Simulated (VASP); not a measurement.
# TiC: crystal structure

Khamrabaevite (TiC) in the cubic space group Fm3̄m, a = 4.328 Å. The picture shows the structure after relaxing cell and atoms with LDA+U in VASP.

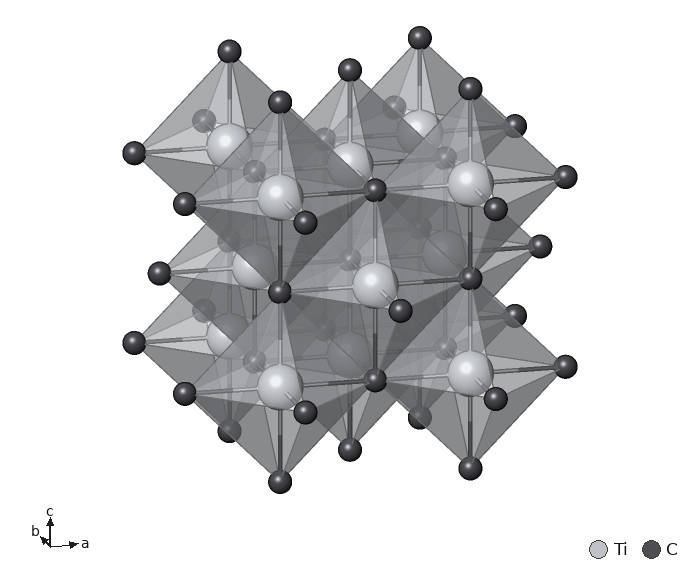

The Ti atoms sit inside the shaded polyhedra. The frame is the conventional cell. Atoms beyond the cell are drawn where they complete the neighbours of those inside.

Each Ti has six C neighbours, 2.16 Å away, at the corners of a regular octahedron. The TiC₆ octahedra share edges and corners with one another. Each C is bound to six Ti. The bonds link all atoms into one three-dimensional net.

The conventional cell holds 4 formula units in 81.1 Å³, which makes a density of 4.91 g/cm³.

Cost of the run (VASP, cell relaxation, LDA+U, TiC, 2 atoms, k-mesh 18×18×18, cutoff 520 eV): 29 s of wall time on 4 MPI ranks of Intel Xeon Platinum 8259CL at 2.50GHz (Skylake/Cascade Lake), shared host.
